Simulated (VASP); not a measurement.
# Electron bands of BaCd₂As₂, by element

BaCd₂As₂ in the trigonal space group P3̄m1, a = 4.502 Å and c = 7.625 Å. A PBEsol calculation with spin–orbit coupling by VASP (6 × 6 × 3 k-points). The size of the dots shows how much of each state lies on each element, as shares of the weight projected on atoms.

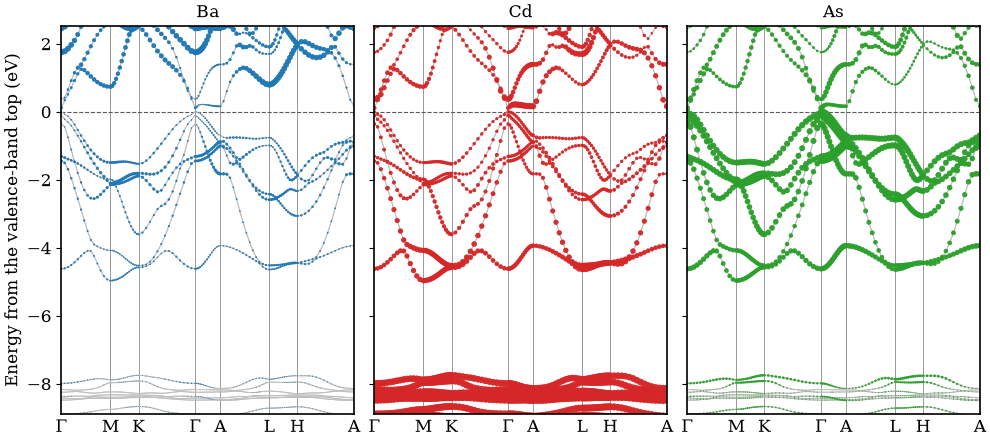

At the valence-band top, at Γ, 80 % of the weight lies on As, 19 % on Cd and 1 % on Ba. At the conduction-band bottom, at Γ, 51 % of the weight lies on As, 35 % on Cd and 14 % on Ba. Both band edges lie at Γ on this path. The smallest gap on the path, 0.11 eV, is a vertical one to within 0.01 eV. PBEsol as a rule gives too small a gap, so the measured one is probably larger.

Cost of the run (VASP, SCF and bands, PBEsol, spin-orbit, BaCd2As2, 5 atoms, k-mesh 6×6×3, cutoff 400 eV): 3.4 min of wall time on 4 MPI ranks of Intel Xeon 6975P-C (Granite Rapids), shared host.
